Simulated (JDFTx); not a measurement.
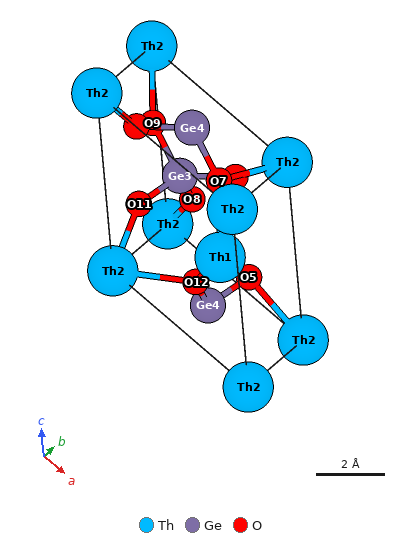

Fig. 1: The structure as given in the input (ball-and-stick view of the cell of the calculation, seen slightly off an axis; atoms are numbered from 1 in the order of the input).

ThGeO4: density-of-states run

ThGeO4 (I4₁/amd, 12 atoms in the cell), computed with Kohn-Sham DFT of a periodic cell, PBE, DFT+U, PseudoDojo-SR-PBE-0.5-standard + unnamed-code-NC-SR-PBE, no spin polarisation (JDFTx 1.7.0 (patched build)).

The structure derives from an entry of the Crystallography Open Database.

Input file:
```
lattice \
   -6.8313599405     6.8313599405     6.8313599405 \
    6.8313599405    -6.8313599405     6.8313599405 \
    6.1784595645     6.1784595645    -6.1784595645
coords-type Lattice
ion Th     0.7500000000     0.2500000000     0.5000000000 1
ion Th     0.0000000000     0.0000000000     0.0000000000 1
ion Ge     0.2500000000     0.7500000000     0.5000000000 1
ion Ge     0.5000000000     0.5000000000     0.0000000000 1
ion O      0.6786000000     0.8589000000     0.1803000000 1
ion O      0.6089000000     0.9286000000     0.6803000000 1
ion O      0.6786000000     0.4983000000     0.8197000000 1
ion O      0.2483000000     0.9286000000     0.3197000000 1
ion O      0.0714000000     0.7517000000     0.6803000000 1
ion O      0.1411000000     0.3214000000     0.8197000000 1
ion O      0.0714000000     0.3911000000     0.3197000000 1
ion O      0.5017000000     0.3214000000     0.1803000000 1

ion-species pseudo/Th.upf
ion-species pseudo/Ge.upf
ion-species pseudo/O.upf
elec-cutoff 42 336
elec-ex-corr gga-PBE
kpoint-folding 2 2 2
elec-smearing Fermi 0.0018374661
elec-n-bands 73
add-U Th f 0.036749
electronic-SCF nIterations 100 energyDiffThreshold 1e-08
electronic-minimize nIterations 30 energyDiffThreshold 1e-7
converge-empty-states yes
forces-output-coords Cartesian
density-of-states Esigma 0.003 \
  Total \
  OrthoOrbital Th 1 1s \
  OrthoOrbital Th 1 2s \
  OrthoOrbital Th 1 p \
  OrthoOrbital Th 1 1d \
  OrthoOrbital Th 1 2d \
  OrthoOrbital Th 1 f \
  OrthoOrbital Th 2 1s \
  OrthoOrbital Th 2 2s \
  OrthoOrbital Th 2 p \
  OrthoOrbital Th 2 1d \
  OrthoOrbital Th 2 2d \
  OrthoOrbital Th 2 f \
  OrthoOrbital Ge 1 s \
  OrthoOrbital Ge 1 p \
  OrthoOrbital Ge 1 d \
  OrthoOrbital Ge 2 s \
  OrthoOrbital Ge 2 p \
  OrthoOrbital Ge 2 d \
  OrthoOrbital O 1 s \
  OrthoOrbital O 1 p \
  OrthoOrbital O 2 s \
  OrthoOrbital O 2 p \
  OrthoOrbital O 3 s \
  OrthoOrbital O 3 p \
  OrthoOrbital O 4 s \
  OrthoOrbital O 4 p \
  OrthoOrbital O 5 s \
  OrthoOrbital O 5 p \
  OrthoOrbital O 6 s \
  OrthoOrbital O 6 p \
  OrthoOrbital O 7 s \
  OrthoOrbital O 7 p \
  OrthoOrbital O 8 s \
  OrthoOrbital O 8 p

dump-name run.$VAR
dump End Ecomponents EigStats BandEigs Kpoints Forces Stress DOS
```

Run as:
```bash
jdftx -c 1 -i ThGeO4.in -o ThGeO4.out
```

The program's output:
```
*************** JDFTx 1.7.0 (patched build) ***************

Input parsed successfully to the following command list (including defaults):
[... the input with its defaults ...]

---------- Setting up symmetries ----------

Found 16 point-group symmetries of the bravais lattice
Found 16 space-group symmetries with basis
Applied RMS atom displacement 1.37986e-16 bohrs to make symmetries exact.

---------- Initializing the Grid ----------
R =
[     -6.83136      6.83136      6.83136  ]
[      6.83136     -6.83136      6.83136  ]
[      6.17846      6.17846     -6.17846  ]
unit cell volume = 1153.33
G =
[ -1.33558e-17   0.459878   0.508475  ]
[   0.459878 -1.33558e-17   0.508475  ]
[   0.459878   0.459878 5.35344e-18  ]
Minimum fftbox size, Smin = [  96  96  96  ]
Chosen fftbox size, S = [  96  96  96  ]

---------- Initializing tighter grid for wavefunction operations ----------
R =
[     -6.83136      6.83136      6.83136  ]
[      6.83136     -6.83136      6.83136  ]
[      6.17846      6.17846     -6.17846  ]
unit cell volume = 1153.33
G =
[ -1.33558e-17   0.459878   0.508475  ]
[   0.459878 -1.33558e-17   0.508475  ]
[   0.459878   0.459878 5.35344e-18  ]
Minimum fftbox size, Smin = [  68  68  68  ]
Chosen fftbox size, S = [  70  70  70  ]

---------- Exchange Correlation functional ----------
Initalized PBE GGA exchange.
Initalized PBE GGA correlation.

---------- Setting up pseudopotentials ----------
Width of ionic core gaussian charges (only for fluid interactions / plotting) set to 0

Reading pseudopotential file 'pseudo/Th.upf':
  'Th' pseudopotential, 'PBE' functional

Reading pseudopotential file 'pseudo/Ge.upf':
  'Ge' pseudopotential, 'PBE' functional

Reading pseudopotential file 'pseudo/O.upf':
  'O' pseudopotential, 'PBE' functional

Initialized 3 species with 12 total atoms.

Folded 1 k-points by 2x2x2 to 8 k-points.

---------- Setting up k-points, bands, fillings ----------
Reduced to 4 k-points under symmetry.
Computing the number of bands and number of electrons
Calculating initial fillings.
nElectrons: 120.000000   nBands: 73   nStates: 4

----- Setting up reduced wavefunction bases (one per k-point) -----
average nbasis = 15008.125 , ideal nbasis = 14994.171

----- Initializing Supercell corresponding to k-point mesh -----
Lattice vector linear combinations in supercell:
[   2   0   0  ]
[   0   2   0  ]
[   0   0   2  ]
Supercell lattice vectors:
[  -13.6627  13.6627  13.6627  ]
[  13.6627  -13.6627  13.6627  ]
[  12.3569  12.3569  -12.3569  ]

---------- Setting up ewald sum ----------
Optimum gaussian width for ewald sums = 2.726843 bohr.
Real space sum over 729 unit cells with max indices [  4  4  4  ]
Reciprocal space sum over 4913 terms with max indices [  8  8  8  ]

---------- Allocating electronic variables ----------
Initializing wave functions:  linear combination of atomic orbitals
Th pseudo-atom occupations:   s ( 2 2 )  p ( 6 )  d ( 10 0 )  f ( 2 )
Ge pseudo-atom occupations:   s ( 2 )  p ( 2 )  d ( 10 )
O pseudo-atom occupations:   s ( 2 )  p ( 4 )
	FillingsUpdate:  mu: +0.443547012  nElectrons: 120.000000
LCAOMinimize: Iter:   0  F: -628.2207281586885301  |grad|_K:  1.167e-02  alpha:  1.000e+00
	FillingsUpdate:  mu: +0.444144648  nElectrons: 120.000000
LCAOMinimize: Iter:   1  F: -628.3860358023815706  |grad|_K:  1.112e-02  alpha:  3.411e-02  linmin: -2.501e-01  cgtest:  9.809e-01
LCAOMinimize: Encountered beta<0, resetting CG.
[... 28 lines of inner loops ...]
LCAOMinimize: Iter:  10  F: -629.7203287143794341  |grad|_K:  9.338e-07  alpha:  8.070e-01  linmin:  6.721e-04  cgtest:  9.232e-03
	FillingsUpdate:  mu: +0.456188461  nElectrons: 120.000000
LCAOMinimize: Iter:  11  F: -629.7203287216023000  |grad|_K:  4.199e-07  alpha:  4.593e-01  linmin: -5.893e-05  cgtest:  1.396e-03
LCAOMinimize: Converged (|Delta F|<1.000000e-06 for 2 iters).

-------- Electronic minimization -----------
Will mix electronic density at each iteration.
	FillingsUpdate:  mu: +0.456188461  nElectrons: 120.000000
	FillingsUpdate:  mu: +0.433775371  nElectrons: 120.000000
SCF: Cycle:  0   F: -630.128076656695043   dF: -4.077e-01   |Residual|: 3.941e-01   |deigs|: 7.543e-03
	FillingsUpdate:  mu: +0.431407916  nElectrons: 120.000000
SCF: Cycle:  1   F: -630.248631239622341   dF: -1.206e-01   |Residual|: 1.312e-01   |deigs|: 2.496e-02
	FillingsUpdate:  mu: +0.435445959  nElectrons: 120.000000
SCF: Cycle:  2   F: -630.263959407593916   dF: -1.533e-02   |Residual|: 4.507e-02   |deigs|: 1.181e-02
	FillingsUpdate:  mu: +0.438689303  nElectrons: 120.000000
SCF: Cycle:  3   F: -630.266822607436097   dF: -2.863e-03   |Residual|: 1.739e-02   |deigs|: 5.334e-03
	FillingsUpdate:  mu: +0.439134139  nElectrons: 120.000000
SCF: Cycle:  4   F: -630.267262000218466   dF: -4.394e-04   |Residual|: 6.312e-03   |deigs|: 8.063e-04
	FillingsUpdate:  mu: +0.439341623  nElectrons: 120.000000
SCF: Cycle:  5   F: -630.267467268394512   dF: -2.053e-04   |Residual|: 3.078e-03   |deigs|: 9.262e-04
	FillingsUpdate:  mu: +0.439676523  nElectrons: 120.000000
SCF: Cycle:  6   F: -630.267546337580256   dF: -7.907e-05   |Residual|: 2.009e-03   |deigs|: 3.393e-04
	FillingsUpdate:  mu: +0.439583533  nElectrons: 120.000000
SCF: Cycle:  7   F: -630.267594108357230   dF: -4.777e-05   |Residual|: 1.281e-03   |deigs|: 1.985e-04
	FillingsUpdate:  mu: +0.439605328  nElectrons: 120.000000
SCF: Cycle:  8   F: -630.267620729983264   dF: -2.662e-05   |Residual|: 1.537e-03   |deigs|: 3.334e-05
	FillingsUpdate:  mu: +0.439610799  nElectrons: 120.000000
SCF: Cycle:  9   F: -630.267633528040051   dF: -1.280e-05   |Residual|: 2.483e-03   |deigs|: 4.832e-05
	FillingsUpdate:  mu: +0.439614827  nElectrons: 120.000000
SCF: Cycle: 10   F: -630.267644802676159   dF: -1.127e-05   |Residual|: 4.957e-04   |deigs|: 2.149e-04
	FillingsUpdate:  mu: +0.439619210  nElectrons: 120.000000
SCF: Cycle: 11   F: -630.267649367405511   dF: -4.565e-06   |Residual|: 4.199e-04   |deigs|: 4.751e-05
	FillingsUpdate:  mu: +0.439618128  nElectrons: 120.000000
SCF: Cycle: 12   F: -630.267653323432796   dF: -3.956e-06   |Residual|: 4.916e-04   |deigs|: 1.212e-05
	FillingsUpdate:  mu: +0.439626618  nElectrons: 120.000000
SCF: Cycle: 13   F: -630.267656546311628   dF: -3.223e-06   |Residual|: 6.184e-04   |deigs|: 2.953e-05
	FillingsUpdate:  mu: +0.439618855  nElectrons: 120.000000
SCF: Cycle: 14   F: -630.267658904200744   dF: -2.358e-06   |Residual|: 6.205e-04   |deigs|: 1.687e-05
	FillingsUpdate:  mu: +0.439601235  nElectrons: 120.000000
SCF: Cycle: 15   F: -630.267659196782688   dF: -2.926e-07   |Residual|: 1.429e-03   |deigs|: 1.919e-04
	FillingsUpdate:  mu: +0.439607190  nElectrons: 120.000000
SCF: Cycle: 16   F: -630.267662240628965   dF: -3.044e-06   |Residual|: 6.222e-04   |deigs|: 7.956e-05
	FillingsUpdate:  mu: +0.439604371  nElectrons: 120.000000
SCF: Cycle: 17   F: -630.267662961851215   dF: -7.212e-07   |Residual|: 5.890e-04   |deigs|: 8.457e-06
	FillingsUpdate:  mu: +0.439602869  nElectrons: 120.000000
SCF: Cycle: 18   F: -630.267664348829385   dF: -1.387e-06   |Residual|: 1.982e-04   |deigs|: 5.203e-05
	FillingsUpdate:  mu: +0.439604334  nElectrons: 120.000000
SCF: Cycle: 19   F: -630.267664641427245   dF: -2.926e-07   |Residual|: 4.713e-04   |deigs|: 2.535e-05
	FillingsUpdate:  mu: +0.439599216  nElectrons: 120.000000
SCF: Cycle: 20   F: -630.267665198091890   dF: -5.567e-07   |Residual|: 1.849e-04   |deigs|: 3.784e-05
	FillingsUpdate:  mu: +0.439599235  nElectrons: 120.000000
SCF: Cycle: 21   F: -630.267665414169187   dF: -2.161e-07   |Residual|: 1.325e-04   |deigs|: 8.461e-06
	FillingsUpdate:  mu: +0.439602168  nElectrons: 120.000000
SCF: Cycle: 22   F: -630.267665683470113   dF: -2.693e-07   |Residual|: 1.110e-04   |deigs|: 6.577e-06
	FillingsUpdate:  mu: +0.439607419  nElectrons: 120.000000
SCF: Cycle: 23   F: -630.267665816149702   dF: -1.327e-07   |Residual|: 4.604e-05   |deigs|: 1.388e-05
	FillingsUpdate:  mu: +0.439607089  nElectrons: 120.000000
SCF: Cycle: 24   F: -630.267665966869117   dF: -1.507e-07   |Residual|: 7.838e-05   |deigs|: 6.282e-06
	FillingsUpdate:  mu: +0.439605694  nElectrons: 120.000000
SCF: Cycle: 25   F: -630.267666038718176   dF: -7.185e-08   |Residual|: 6.389e-05   |deigs|: 1.363e-05
	FillingsUpdate:  mu: +0.439605667  nElectrons: 120.000000
SCF: Cycle: 26   F: -630.267666127115490   dF: -8.840e-08   |Residual|: 2.248e-05   |deigs|: 3.554e-06
	FillingsUpdate:  mu: +0.439605772  nElectrons: 120.000000
SCF: Cycle: 27   F: -630.267666166874733   dF: -3.976e-08   |Residual|: 2.345e-05   |deigs|: 1.503e-06
	FillingsUpdate:  mu: +0.439606836  nElectrons: 120.000000
SCF: Cycle: 28   F: -630.267666215430722   dF: -4.856e-08   |Residual|: 9.182e-05   |deigs|: 5.633e-06
	FillingsUpdate:  mu: +0.439607250  nElectrons: 120.000000
SCF: Cycle: 29   F: -630.267666240442963   dF: -2.501e-08   |Residual|: 1.128e-04   |deigs|: 1.090e-06
	FillingsUpdate:  mu: +0.439607306  nElectrons: 120.000000
SCF: Cycle: 30   F: -630.267666271263806   dF: -3.082e-08   |Residual|: 7.477e-05   |deigs|: 5.710e-06
	FillingsUpdate:  mu: +0.439607456  nElectrons: 120.000000
SCF: Cycle: 31   F: -630.267666283425228   dF: -1.216e-08   |Residual|: 7.061e-05   |deigs|: 1.530e-06
	FillingsUpdate:  mu: +0.439606940  nElectrons: 120.000000
SCF: Cycle: 32   F: -630.267666301956979   dF: -1.853e-08   |Residual|: 4.574e-05   |deigs|: 4.761e-06
	FillingsUpdate:  mu: +0.439607356  nElectrons: 120.000000
SCF: Cycle: 33   F: -630.267666312185611   dF: -1.023e-08   |Residual|: 3.734e-05   |deigs|: 2.108e-06
	FillingsUpdate:  mu: +0.439607175  nElectrons: 120.000000
SCF: Cycle: 34   F: -630.267666322383775   dF: -1.020e-08   |Residual|: 1.851e-05   |deigs|: 3.137e-06
	FillingsUpdate:  mu: +0.439606969  nElectrons: 120.000000
SCF: Cycle: 35   F: -630.267666328022983   dF: -5.639e-09   |Residual|: 6.722e-06   |deigs|: 3.113e-06
	FillingsUpdate:  mu: +0.439607138  nElectrons: 120.000000
SCF: Cycle: 36   F: -630.267666333559077   dF: -5.536e-09   |Residual|: 3.547e-06   |deigs|: 6.891e-07
SCF: Converged (|Delta E|<1.000000e-08 for 2 iters).

Setting wave functions to eigenvectors of Hamiltonian
Converging empty states (this may take a while):
EmptyStates: None of the convergence criteria satisfied.
|deigs|: 1.049e-05

# Stress tensor in Cartesian coordinates [Eh/a0^3]:
[ -0.000223704            0            0  ]
[            0 -0.000223704            0  ]
[            0            0 -0.000268575  ]

# Ionic positions in lattice coordinates:
ion Th   0.750000000000000   0.250000000000000   0.500000000000000 1
ion Th   0.000000000000000   0.000000000000000  -0.000000000000000 1
ion Ge   0.250000000000000   0.750000000000000   0.500000000000000 1
ion Ge   0.500000000000000   0.500000000000000  -0.000000000000000 1
ion O   0.678600000000000   0.858900000000000   0.180300000000000 1
ion O   0.608900000000000   0.928600000000000   0.680300000000000 1
ion O   0.678600000000000   0.498300000000000   0.819700000000000 1
ion O   0.248300000000000   0.928600000000000   0.319700000000000 1
ion O   0.071400000000000   0.751700000000000   0.680300000000000 1
ion O   0.141100000000000   0.321400000000000   0.819700000000000 1
ion O   0.071400000000000   0.391100000000000   0.319700000000000 1
ion O   0.501700000000000   0.321400000000000   0.180300000000000 1

# Forces in Cartesian coordinates:
force Th   0.000000000000000  -0.000000000000000   0.000000000000000 1
force Th   0.000000000000000  -0.000000000000000   0.000000000000000 1
force Ge  -0.000000000000000  -0.000000000000000  -0.000000000000000 1
force Ge   0.000000000000000   0.000000000000000  -0.000000000000000 1
force O   0.009514451008741   0.000000000000000   0.004389291078296 1
force O  -0.000000000000000   0.009514451008742   0.004389291078296 1
force O  -0.009514451008742   0.000000000000000   0.004389291078297 1
force O  -0.000000000000000  -0.009514451008742   0.004389291078296 1
force O   0.009514451008741   0.000000000000000  -0.004389291078296 1
force O   0.000000000000000  -0.009514451008741  -0.004389291078296 1
force O  -0.009514451008741   0.000000000000000  -0.004389291078296 1
force O   0.000000000000000   0.009514451008742  -0.004389291078296 1

# Energy components:
   Eewald =     -410.9126912161072482
       EH =      177.5911258153298320
     Eloc =     -514.7454195900453442
      Enl =     -144.1966860610986032
      Exc =     -113.5852984184607379
 Exc_core =       28.1437185328302242
       KE =      347.3961435560412383
        U =        0.0414410479516408
-------------------------------------
     Etot =     -630.2676663335590774
       TS =        0.0000000000000006
-------------------------------------
        F =     -630.2676663335590774

IonicMinimize: Iter:   0  F: -630.267666333559077  |grad|_K:  4.939e-03
IonicMinimize: None of the convergence criteria satisfied after 0 iterations.

#--- Lowdin population analysis ---
# oxidation-state Th +1.218 +1.218
# oxidation-state Ge +1.544 +1.544
# oxidation-state O -0.641 -0.641 -0.641 -0.641 -0.641 -0.641 -0.641 -0.641

Dumping 'run.eigStats' ...
	eMin: -2.631506 at state 0 ( [ +0.000000 +0.000000 +0.000000 ] spin 0 )
	HOMO: +0.344485 at state 3 ( [ +0.500000 +0.500000 +0.500000 ] spin 0 )
	mu  : +0.439607
	LUMO: +0.496337 at state 0 ( [ +0.000000 +0.000000 +0.000000 ] spin 0 )
	eMax: +0.578202 at state 3 ( [ +0.500000 +0.500000 +0.500000 ] spin 0 )
	HOMO-LUMO gap: +0.151852
	Optical gap  : +0.157114 at state 0 ( [ +0.000000 +0.000000 +0.000000 ] spin 0 )

WARNING: weighted densities of states are not symmetrized: those that the symmetries change (such as of
a px orbital, of one of several like atoms, of a slice or a sphere) need 'symmetries none'.
WARNING: the last solve of the electrons (or of bands or displaced states from it) ended unconverged.
Done!
```

Results in brief:

| quantity | value |
| --- | --- |
| outcome | converged |
| space group (tolerance 0.01 Å) | I4₁/amd (141) |
| electrons treated | 120 |
| free energy | −17150.4569 eV |
| gap on the k-point mesh | 4.13 eV |
| pressure | 7.02 GPa |
| largest force (length of the vector) | 0.539 eV/Å |
| hardware | 1 thread of AMD EPYC (Zen 3), 64 GiB of memory available, shared host |
| wall time | 8.3 min |
| peak memory | 0.48 GiB |

Remarks:

Settings chosen away from the usual ones: hubbard_u set to 1. The settings depart from the standard set-up of this series, which can bear on the numbers. Notes on the run: WARNING: the last solve of the electrons (or of bands or displaced states from it) ended unconverged. Points of doubt noted for this run: coarse mesh. Spin–orbit coupling is left out, which matters for Th.
